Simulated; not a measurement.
**NaI: the cell at several levels of theory**

Cell and atoms of NaI (database structure) are relaxed in turn with PBE, r2SCAN, PBEsol, LDA and HSE06.

The runs shown are made with an electronic-structure code. PAW datasets, plane waves, zero pressure. (Simulation; spin polarisation is off.)

## Step 1: The cell

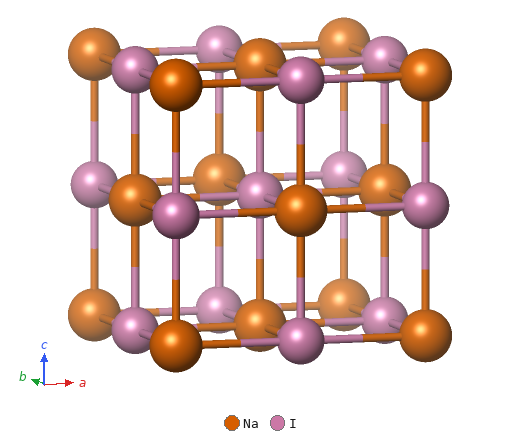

View slightly off an axis; sodium orange, iodine pink. The conventional cell is drawn.

Structure file:

```cif
data_structure
_symmetry_space_group_name_H-M 'P 1'
_symmetry_Int_Tables_number 1
_cell_length_a 4.5519
_cell_length_b 4.5519
_cell_length_c 4.5519
_cell_angle_alpha 60.000
_cell_angle_beta 60.000
_cell_angle_gamma 60.000
_cell_volume 66.69
loop_
_atom_site_label
_atom_site_type_symbol
_atom_site_fract_x
_atom_site_fract_y
_atom_site_fract_z
_atom_site_occupancy
Na1 Na 0.00000 0.00000 0.00000 1
I1 I 0.50000 0.50000 0.50000 1
```

## Step 2: Relaxation with PBE

Contents of input.yaml:

```yaml
crystal:
  lattice:
    - [0.0, 3.2186566863, 3.2186566863]
    - [3.2186566863, 0.0, 3.2186566863]
    - [3.2186566863, 3.2186566863, 0.0]
  atoms:
    - { symbol: Na, position: [0.0, 0.0, 0.0] }
    - { symbol: I, position: [0.5, 0.5, 0.5] }
kpoints:
  mp_grid: { grid: [6, 6, 6] }
hamiltonian:
  xc: pbe
scf:
  occupations: { method: fermi_dirac, width: 0.02 }
relax:
  f_tol: 0.005
  cell: {}
```

Launch:

```bash
$ dft run input.yaml --threads 2 --pin off --max-ram 29491MiB --backend cpu --events-out ev --progress --plain --runs-dir out
```

Output:

```text
Engine: dft, x86_64-unknown-linux-gnu
Pseudopotentials: kind: paw
Pseudopotential: Na, paw, valence charge 9, recommended cutoff 420 eV (normal), Na.paw
Pseudopotential: I, paw, valence charge 17, recommended cutoff 420 eV (normal), I.paw
Functional definition: PBE
  parameter kappa = 0.804
  parameter beta = 0.06672455060314922
  exchange = pbe_x(kappa = kappa, mu = beta*pi^2/3)
  correlation = pbe_c(beta = beta)
Crystal: 2 atoms, lattice volume = 66.689 Å³
Basis set: ecut = 420 eV, 1291 PW (Γ), exchange–correlation on 64×64×64 points (8 copies of the dense FFT grid, shifted against one another)
Bands: 17, of which v1, the nominal top of the filled ones, is band 13 counted from 1 (12 counted from 0)
Symmetry: 48 space group operations
Space group: Fm-3m (ITA 225), of the structure as read, at distance tolerance 4.1e-5 Å
k-points: 16 of 216
Non-local potential: Na, projectors of the file, l = 0: 3, l = 1: 2, l = 2: 1
Non-local potential: I, projectors of the file, l = 0: 2, l = 1: 2, l = 2: 2, l = 3: 2
PAW form: soft (Blöchl's): semilocal exchange-correlation on the pseudo side does not see the compensation charge
PAW one-centre angular grid: Na, 110 points (default); XC on 64 Gauss nodes
PAW one-centre angular grid: I, 590 points (default); XC on 64 Gauss nodes
Initial density: superposition of atomic densities (neutral atoms: chi_scale 0, normalization atom), corrected by the library's trained network
Initial wavefunctions: pseudopotential atomic-orbital guess
Functional: x = pbe(κ = 0.804, μ = 0.2195149727645171), c = pbe(β = 0.06672455060314922)
SCF iter   1: F=—  HF=-9001.878705 eV  |F-HF|=—  |Δ(HF+E_count)|=         —  Δρ=5.50e-4  dr2=4.33e-4  ethr=1.77e-3  ⟨swp⟩=6.3  Hψ=1478  notcnv=0
preconditioner: auto → none  [insulator: Δε(μ)=3.687 eV  Ē_g=10.654 eV  σ=0.020 eV  W_gap=1.00  n_scr=14 (ndim 8)  ℏωp=12.9 eV  f_vac=0.063  D(μ)=0.00/eV (n_scr^D=0)  ε∞_Penn≈2.5]
SCF iter   2: F=—  HF=-9001.878985 eV  |F-HF|=—  |Δ(HF+E_count)|=   2.80e-4  Δρ=8.01e-4  dr2=1.02e-3  ethr=1.67e-6  ⟨swp⟩=2.9  Hψ=727  notcnv=0
SCF iter   3: F=—  HF=-9001.878744 eV  |F-HF|=—  |Δ(HF+E_count)|=   2.41e-4  Δρ=4.86e-4  dr2=3.77e-4  ethr=1.67e-6  ⟨swp⟩=2.1  Hψ=337  notcnv=0
SCF iter   4: F=—  HF=-9001.878655 eV  |F-HF|=—  |Δ(HF+E_count)|=   8.83e-5  Δρ=1.80e-4  dr2=4.90e-5  ethr=1.45e-6  ⟨swp⟩=2.0  Hψ=332  notcnv=0
SCF iter   5: F=—  HF=-9001.878677 eV  |F-HF|=—  |Δ(HF+E_count)|=   2.20e-5  Δρ=3.41e-5  dr2=1.83e-6  ethr=1.88e-7  ⟨swp⟩=2.7  Hψ=431  notcnv=0
SCF iter   6: F=—  HF=-9001.878677 eV  |F-HF|=—  |Δ(HF+E_count)|=   6.71e-7  Δρ=1.29e-5  dr2=2.35e-7  ethr=7.05e-9  ⟨swp⟩=2.1  Hψ=369  notcnv=0
SCF iter   7: F=-9001.878677 eV  HF=-9001.878677 eV  |F-HF|=7.36e-8  |Δ(HF+E_count)|=   5.61e-8  Δρ=7.91e-6  dr2=9.75e-8  ethr=3.85e-10  ⟨swp⟩=4.0  Hψ=836  notcnv=0
SCF 1 converged in 7 iterations: F = -9001.878677 eV  dr2 = 9.75e-8
relax step   1: F+E_penalty+E_count = -9001.87867664 eV  Δ(F+E_penalty+E_count) = +0.000e0 eV  max|allowed force component| = 1.899e-28 eV/Å  Δτ_max = 0.0000 Å  P = +0.712 GPa  Ω = 66.689 Å³  (7 SCF iters, dr2 threshold 1.00e-7 eV, accepted)
Crystal: 2 atoms, lattice volume = 68.113 Å³
Basis set: ecut = 420 eV, 1363 PW (Γ), exchange–correlation on 64×64×64 points (8 copies of the dense FFT grid, shifted against one another)
Initial density: handed on by an earlier stage of this run
Initial wavefunctions: those handed on with the density
iter 1 solved again at ethr=2.78e-6 eV; its pass at ethr=3.10e-3 eV (dr2=7.22e-4 eV) is discarded
SCF iter   1: F=—  HF=-9001.883604 eV  |F-HF|=—  |Δ(HF+E_count)|=         —  Δρ=7.95e-4  dr2=7.24e-4  ethr=2.78e-6  ⟨swp⟩=2.0  Hψ=1981  notcnv=0
preconditioner: auto → none  [insulator: Δε(μ)=3.655 eV  Ē_g=10.598 eV  σ=0.020 eV  W_gap=1.00  n_scr=14 (ndim 8)  ℏωp=12.7 eV  f_vac=0.070  D(μ)=0.00/eV (n_scr^D=0)  ε∞_Penn≈2.4]
SCF iter   2: F=—  HF=-9001.883238 eV  |F-HF|=—  |Δ(HF+E_count)|=   3.66e-4  Δρ=2.82e-4  dr2=4.99e-5  ethr=2.78e-6  ⟨swp⟩=2.0  Hψ=448  notcnv=0
SCF iter   3: F=—  HF=-9001.883240 eV  |F-HF|=—  |Δ(HF+E_count)|=   1.77e-6  Δρ=1.11e-4  dr2=6.72e-6  ethr=1.92e-7  ⟨swp⟩=2.7  Hψ=488  notcnv=0
SCF iter   4: F=—  HF=-9001.883238 eV  |F-HF|=—  |Δ(HF+E_count)|=   1.49e-6  Δρ=1.46e-5  dr2=2.65e-7  ethr=2.58e-8  ⟨swp⟩=1.9  Hψ=299  notcnv=0
SCF iter   5: F=-9001.883238 eV  HF=-9001.883238 eV  |F-HF|=6.45e-9  |Δ(HF+E_count)|=   9.80e-9  Δρ=3.68e-6  dr2=6.52e-9  ethr=7.69e-10  ⟨swp⟩=4.1  Hψ=864  notcnv=0
SCF 2 converged in 5 iterations: F = -9001.883238 eV  dr2 = 6.52e-9
relax step   2: F+E_penalty+E_count = -9001.88323835 eV  Δ(F+E_penalty+E_count) = -4.562e-3 eV  max|allowed force component| = 7.718e-29 eV/Å  Δτ_max = 0.0000 Å  P = +0.343 GPa  Ω = 68.113 Å³  energy of the carried Pulay correction = -9.305e-5 eV  (5 SCF iters, dr2 threshold 2.00e-7 eV, accepted)
Crystal: 2 atoms, lattice volume = 69.489 Å³
iter 1 solved again at ethr=2.53e-6 eV; its pass at ethr=3.10e-3 eV (dr2=6.59e-4 eV) is discarded
SCF iter   1: F=—  HF=-9001.885028 eV  |F-HF|=—  |Δ(HF+E_count)|=         —  Δρ=7.49e-4  dr2=6.61e-4  ethr=2.53e-6  ⟨swp⟩=2.0  Hψ=1981  notcnv=0
preconditioner: auto → none  [insulator: Δε(μ)=3.602 eV  Ē_g=10.525 eV  σ=0.020 eV  W_gap=1.00  n_scr=14 (ndim 8)  ℏωp=12.6 eV  f_vac=0.081  D(μ)=0.00/eV (n_scr^D=0)  ε∞_Penn≈2.4]
SCF iter   2: F=—  HF=-9001.884694 eV  |F-HF|=—  |Δ(HF+E_count)|=   3.33e-4  Δρ=2.66e-4  dr2=4.60e-5  ethr=2.53e-6  ⟨swp⟩=2.0  Hψ=448  notcnv=0
SCF iter   3: F=—  HF=-9001.884701 eV  |F-HF|=—  |Δ(HF+E_count)|=   6.61e-6  Δρ=1.05e-4  dr2=6.22e-6  ethr=1.77e-7  ⟨swp⟩=2.7  Hψ=471  notcnv=0
SCF iter   4: F=—  HF=-9001.884700 eV  |F-HF|=—  |Δ(HF+E_count)|=   1.33e-6  Δρ=1.42e-5  dr2=2.58e-7  ethr=2.39e-8  ⟨swp⟩=1.9  Hψ=301  notcnv=0
SCF iter   5: F=-9001.884700 eV  HF=-9001.884700 eV  |F-HF|=6.19e-9  |Δ(HF+E_count)|=   1.95e-9  Δρ=3.68e-6  dr2=6.31e-9  ethr=7.69e-10  ⟨swp⟩=4.2  Hψ=868  notcnv=0
SCF 3 converged in 5 iterations: F = -9001.884700 eV  dr2 = 6.31e-9
relax step   3: F+E_penalty+E_count = -9001.88469972 eV  Δ(F+E_penalty+E_count) = -1.461e-3 eV  max|allowed force component| = 1.381e-29 eV/Å  Δτ_max = 0.0000 Å  P = +0.024 GPa  Ω = 69.489 Å³  energy of the carried Pulay correction = -1.811e-4 eV  (5 SCF iters, dr2 threshold 2.00e-7 eV, accepted)
Initial wavefunctions: pseudopotential atomic-orbital guess (no wavefunctions were taken with the density)
iter 1 solved again at ethr=4.42e-6 eV; its pass at ethr=3.10e-3 eV (dr2=1.15e-3 eV) is discarded
SCF iter   1: F=—  HF=-9001.871570 eV  |F-HF|=—  |Δ(HF+E_count)|=         —  Δρ=7.12e-4  dr2=1.52e-5  ethr=4.42e-6  ⟨swp⟩=2.1  Hψ=2120  notcnv=0
eigensolver tolerance schedule: the retry pair's looser diagonalisation over-reported the residual by 74.43 of it (diagonalisation noise at 0.12 of the residual, at the tolerance the schedule requests for it); recorded, not acted on — ethr = c·dr2/N_el stays at c = 1.0e-1
preconditioner: auto → none  [insulator: Δε(μ)=3.592 eV  Ē_g=10.516 eV  σ=0.020 eV  W_gap=1.00  n_scr=14 (ndim 8)  ℏωp=12.6 eV  f_vac=0.077  D(μ)=0.00/eV (n_scr^D=0)  ε∞_Penn≈2.4]
SCF iter   2: F=—  HF=-9001.881646 eV  |F-HF|=—  |Δ(HF+E_count)|=   1.01e-2  Δρ=3.57e-4  dr2=4.84e-6  ethr=5.86e-8  ⟨swp⟩=2.0  Hψ=514  notcnv=0
SCF iter   3: F=—  HF=-9001.883713 eV  |F-HF|=—  |Δ(HF+E_count)|=   2.07e-3  Δρ=2.14e-4  dr2=1.47e-6  ethr=1.86e-8  ⟨swp⟩=2.0  Hψ=336  notcnv=0
SCF iter   4: F=—  HF=-9001.884857 eV  |F-HF|=—  |Δ(HF+E_count)|=   1.14e-3  Δρ=1.69e-5  dr2=3.93e-8  ethr=5.66e-9  ⟨swp⟩=2.0  Hψ=384  notcnv=0
SCF iter   5: F=—  HF=-9001.884862 eV  |F-HF|=—  |Δ(HF+E_count)|=   5.41e-6  Δρ=3.11e-6  dr2=1.16e-8  ethr=1.51e-10  ⟨swp⟩=3.0  Hψ=480  notcnv=0
SCF iter   6: F=—  HF=-9001.884862 eV  |F-HF|=—  |Δ(HF+E_count)|=   1.16e-8  Δρ=4.87e-7  dr2=1.18e-10  ethr=4.47e-11  ⟨swp⟩=2.0  Hψ=336  notcnv=0
SCF iter   7: F=—  HF=-9001.884862 eV  |F-HF|=—  |Δ(HF+E_count)|=  6.91e-11  Δρ=1.94e-7  dr2=5.70e-11  ethr=1.00e-12  ⟨swp⟩=6.0  Hψ=1180  notcnv=0
SCF iter   8: F=-9001.884862 eV  HF=-9001.884862 eV  |F-HF|=1.82e-12  |Δ(HF+E_count)|=  9.09e-12  Δρ=1.36e-8  dr2=2.06e-13  ethr=1.00e-12  ⟨swp⟩=4.9  Hψ=1115  notcnv=0
SCF 4 converged in 8 iterations: F = -9001.884862 eV  dr2 = 2.06e-13
relax step   4: F+E_penalty+E_count = -9001.88486242 eV  Δ(F+E_penalty+E_count) = -1.627e-4 eV  max|allowed force component| = 2.011e-29 eV/Å  Δτ_max = 0.0000 Å  P = +0.022 GPa  Ω = 69.489 Å³  stress off target by 2.17e-2 GPa  SCF on the basis re-selected at this cell (its energy is not comparable with the rows above)  (8 SCF iters)
basis re-selected at this cell: Δ(F+E_penalty+E_count) = -1.627e-4 eV, ΔP = -0.003 GPa vs the last step (what re-selecting the basis moved, of the pressure what is left beyond the Pulay correction that the steps carried, after the strain that the cell walked since its last selection, with what the two solves' SCF thresholds leave and, on support functions, any second-order correction that the steps lacked; it is no measure of the basis error at this ecutwfc). This SCF's stress stands 2.17e-2 GPa from its target on what of the cell is left free (relax.cell.stress_tol is 5.00e-2 GPa) and its largest allowed force component is 2.01e-29 eV/Å (relax.f_tol is 5.00e-3 eV/Å): within both
SCF converged after 8 iterations
Free energy (F): -9001.884862 eV
Harris-Foulkes:  -9001.884862 eV  (|F-HF|=1.82e-12)
Internal energy: -9001.884862 eV  (E = F + TS)
E sigma→0 (E₀):  -9001.884862 eV
Fermi energy:    4.613624 eV
--- Per-component energies (eV) ---
  E_band       = -619.849685
  E_kinetic    = 309.599590
  E_local      = -3381.561496  (includes V_loc(G=0)·N_el)
  E_nonlocal   = 24.920693
  E_hartree    = 1532.075974
  E_xc         = -167.197106
  E_vxc        = -178.895834  (∫ρ·V_xc dr)
  E_paw        = -5080.337305  (= ΣΔE_a)
  E_vpaw       = -458.064550  (= ΣTr[D̂ρ^β])
  E_aug_tail   = -0.000045  (compensation charges beyond the density's cutoff)
  E_ewald      = -2239.385165
  E_smearing   = -0.000000  (= −TS)
  E_closure    = 0.000000  (closes the sum)
  Σ components = -9001.884862   (vs F -9001.884862, Δ=0.00e0)
--- Forces (eV/Å), atoms counted from 1 ---
  atom   1  Na    -0.00000000     0.00000000    -0.00000000
  atom   2  I      0.00000000    -0.00000000    -0.00000000
  max |Σ_I F_I| component: 3.97e-29 eV/Å
--- Stress (GPa, compression-positive) ---
        0.021736      -0.000000      -0.000000
       -0.000000       0.021736      -0.000000
       -0.000000      -0.000000       0.021736
  P = ⅓ Tr σ = 0.0217 GPa (0.217 kbar)
--- Relaxed structure (3 steps of the walk, 3 accepted, 1 SCFs on fresh bases) ---
  F+E_penalty+E_count = -9001.88486242 eV   max|allowed force component| = 2.011e-29 eV/Å   (the final SCF, on the basis selected at the relaxed cell)
  cell:  # Å, volume = 69.4889 Å³
    - [-1.8470723619246515e-34, 3.2630858841073622, 3.2630858841073622]
    - [3.2630858841073622, -1.0509204817847153e-33, 3.2630858841073622]
    - [3.2630858841073622, 3.2630858841073622, -9.68120686250162e-34]
  atoms:
    - { symbol: Na, position: [1.9945483808230213e-35, -6.980919332252918e-35, -2.9918225712091353e-35] }
    - { symbol: I, position: [0.5, 0.5, 0.5] }
```

Wall time 2.1 s (2 threads of AMD EPYC 7R13 (Zen 3), shared host); peak memory 0.47 GiB.

Step by step:

| step | energy change (meV/atom) | largest force (eV/Å) | pressure (GPa) | volume (Å³/atom) |
| --- | --- | --- | --- | --- |
| 1 | 0.0 | 0.0000 | 0.71 | 33.344 |
| 2 | -2.3 | 0.0000 | 0.34 | 34.056 |
| 3 | -3.0 | 0.0000 | 0.02 | 34.744 |
| 4 | -3.1 | 0.0000 | 0.02 | 34.744 |

Step 4 solves the same cell on a plane-wave basis chosen anew, so the energy can jump there without a move.

The table lists every geometry solved, with passes on a fresh basis, whose energies don't compare exactly with the rows above.

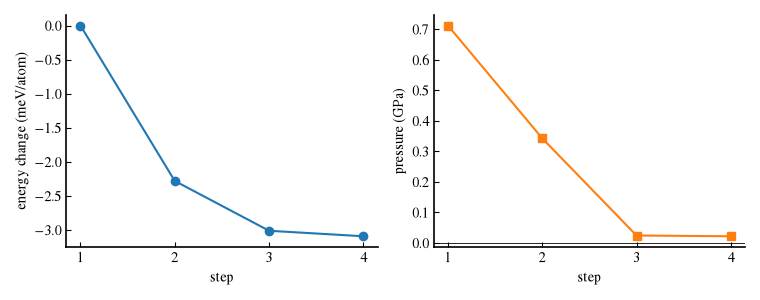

Energy and pressure along the relaxation.

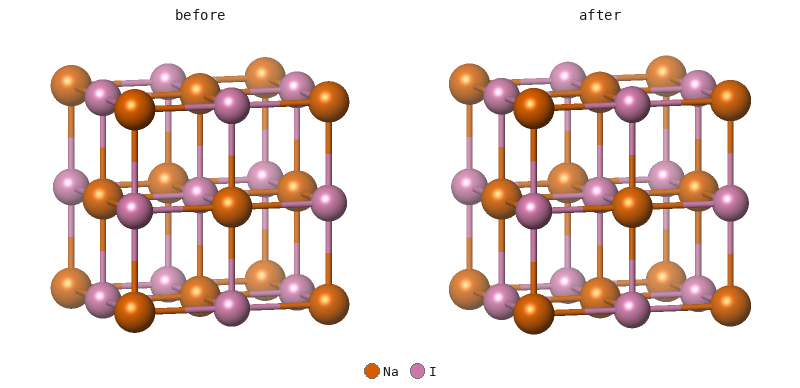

Start and end of the relaxation side by side.

```
                       before   after   change
                a (Å)   6.437   6.526  +1.38 %
     volume (Å³/atom)  33.344  34.744  +4.20 %
shortest distance (Å)   3.219   3.263  +1.38 %
          space group   Fm-3m   Fm-3m     same
```

## Step 3: r2SCAN: cell and atoms

It starts from the cell of step 2.

Contents of input.yaml:

```yaml
crystal:
  lattice:
    - [0.0, 3.2630858841, 3.2630858841]
    - [3.2630858841, 0.0, 3.2630858841]
    - [3.2630858841, 3.2630858841, 0.0]
  atoms:
    - { symbol: Na, position: [0.0, 0.0, 0.0] }
    - { symbol: I, position: [0.5, 0.5, 0.5] }
kpoints:
  mp_grid: { grid: [6, 6, 6] }
hamiltonian:
  xc: r2scan
scf:
  occupations: { method: fermi_dirac, width: 0.02 }
relax:
  f_tol: 0.005
  cell: {}
output:
  write_density: true
  write_potential: true
  elf: true
  volumetric_format: npy
```

Launch:

```bash
$ dft run input.yaml --threads 2 --pin off --max-ram 29491MiB --backend cpu --events-out ev --progress --plain --runs-dir out
```

Output, cut to the lines that bear on the results:

```text
[...]
[... 1 set-up line as earlier in the session ...]
Pseudopotential: Na, paw, valence charge 9, recommended cutoff 500 eV (meta_gga), Na.paw
Pseudopotential: I, paw, valence charge 17, recommended cutoff 500 eV (meta_gga), I.paw
Functional definition: r2SCAN
[...]
Crystal: 2 atoms, lattice volume = 69.489 Å³
Basis set: ecut = 500 eV, 1807 PW (Γ), exchange–correlation on 144×144×144 points (64 copies of the dense FFT grid, shifted against one another)
[...]
  cell:  # Å, volume = 67.3764 Å³
    - [-2.4967322961188394e-33, 3.2296783870030303, 3.2296783870030303]
    - [3.2296783870030303, -1.2993198683883753e-33, 3.2296783870030303]
    - [3.2296783870030303, 3.2296783870030303, 1.0955049870725517e-33]
  atoms:
    - { symbol: Na, position: [-9.990658480800495e-37, 1.42174755305308e-36, 1.7291524294474273e-36] }
    - { symbol: I, position: [0.5, 0.5, 0.5] }
```

Run time: 6.3 s. Hardware: 2 threads of AMD EPYC 7R13 (Zen 3), shared host; peak memory 0.68 GiB.

Step by step:

| step | energy change (meV/atom) | largest force (eV/Å) | pressure (GPa) | volume (Å³/atom) |
| --- | --- | --- | --- | --- |
| 1 | 0.0 | 0.0000 | -0.48 | 34.744 |
| 2 | -1.2 | 0.0000 | -0.26 | 34.242 |
| 3 | -1.7 | 0.0000 | 0.02 | 33.688 |
| 4 | -1.6 | 0.0000 | 0.01 | 33.688 |

Step 4 solves the same cell on a plane-wave basis chosen anew, so the energy can jump there without a move.

The table lists every geometry solved, with passes on a fresh basis, whose energies don't compare exactly with the rows above.

|  | before | after | change |
| --- | --- | --- | --- |
| a (Å) | 6.526 | 6.459 | -1.02 % |
| volume (Å³/atom) | 34.744 | 33.688 | -3.04 % |
| shortest distance (Å) | 3.263 | 3.230 | -1.02 % |
| space group | Fm-3m | Fm-3m | same |

Axes a, b and c in the maps are those of this run's conventional cell (a, b, c = 6.459, 6.459, 6.459 Å).

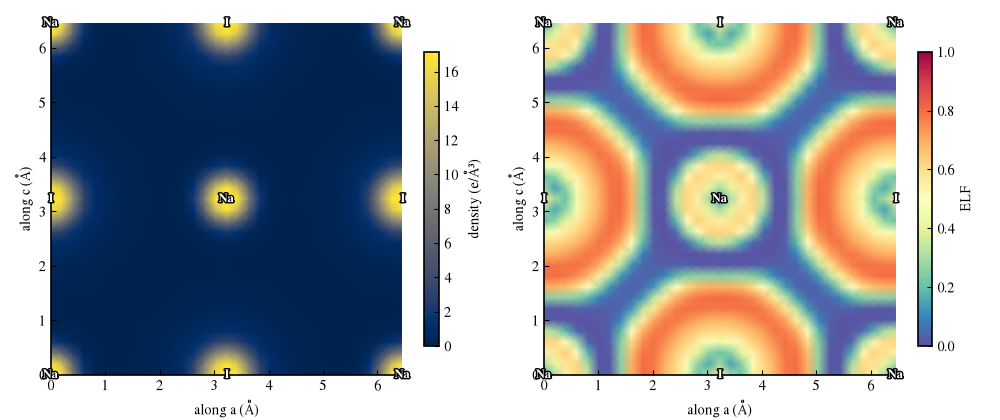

Density (left) and ELF (right) in a lattice plane of the grid's cell (edges 6.46 and 6.46 Å, at 0.000 of the third edge), which holds Na and I. Only atoms in the plane are labelled; the density scale stops at 17.15 e/Å³. Both are smooth fields of the valence electrons: close to the nuclei they are not physical.

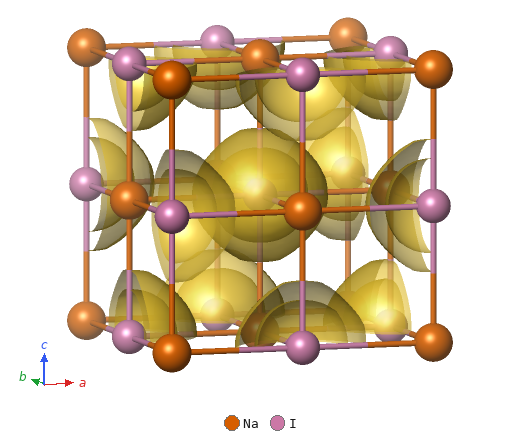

Surface of ELF = 0.74, drawn in one cell.

The highest ELF values outside the cores: 0.80 on the I–Na line, 1.4 Å from I; 0.80 beside I, off the lines to its neighbours, 1.3 Å from I.

## Step 4: Relaxing with PBEsol

Start: the result of step 2.

Edit input.yaml of step 3 so:

```diff
@@ -11,3 +11,3 @@
 hamiltonian:
-  xc: r2scan
+  xc: pbesol
 scf:
```

Launch:

```bash
$ dft run input.yaml --threads 2 --pin off --max-ram 29491MiB --backend cpu --events-out ev --progress --plain --runs-dir out
```

Output, cut to the lines that bear on the results:

```text
[...]
[... 3 set-up lines as earlier in the session ...]
Functional definition: PBEsol
[...]
Crystal: 2 atoms, lattice volume = 69.489 Å³
Basis set: ecut = 420 eV, 1363 PW (Γ), exchange–correlation on 64×64×64 points (8 copies of the dense FFT grid, shifted against one another)
[...]
  cell:  # Å, volume = 65.6213 Å³
    - [1.0700281259833601e-33, 3.2013884642425214, 3.2013884642425214]
    - [3.2013884642425214, -1.2228892869702279e-33, 3.2013884642425214]
    - [3.2013884642425214, 3.2013884642425214, -1.3757504488818093e-33]
  atoms:
    - { symbol: Na, position: [-2.0749829153090105e-36, 1.9981316961782714e-36, 1.690726819896317e-36] }
    - { symbol: I, position: [0.5, 0.5, 0.5] }
```

Wall time 3 s (2 threads of AMD EPYC 7R13 (Zen 3), shared host); peak memory 0.48 GiB.

The path of the relaxation:

| step | energy change (meV/atom) | largest force (eV/Å) | pressure (GPa) | volume (Å³/atom) |
| --- | --- | --- | --- | --- |
| 1 | 0.0 | 0.0000 | -0.85 | 34.744 |
| 2 | -3.8 | 0.0000 | -0.50 | 33.862 |
| 3 | -5.5 | 0.0000 | 0.06 | 32.694 |
| 4 | -5.5 | 0.0000 | 0.00 | 32.811 |
| 5 | -5.4 | 0.0000 | 0.01 | 32.811 |

Step 5 solves the same cell on a plane-wave basis chosen anew, so the energy can jump there without a move.

The table lists every geometry solved, with passes on a fresh basis, whose energies don't compare exactly with the rows above.

|  | before | after | change |
| --- | --- | --- | --- |
| a (Å) | 6.526 | 6.403 | -1.89 % |
| volume (Å³/atom) | 34.744 | 32.811 | -5.57 % |
| shortest distance (Å) | 3.263 | 3.201 | -1.89 % |
| space group | Fm-3m | Fm-3m | same |

[end of part 1 of 3]
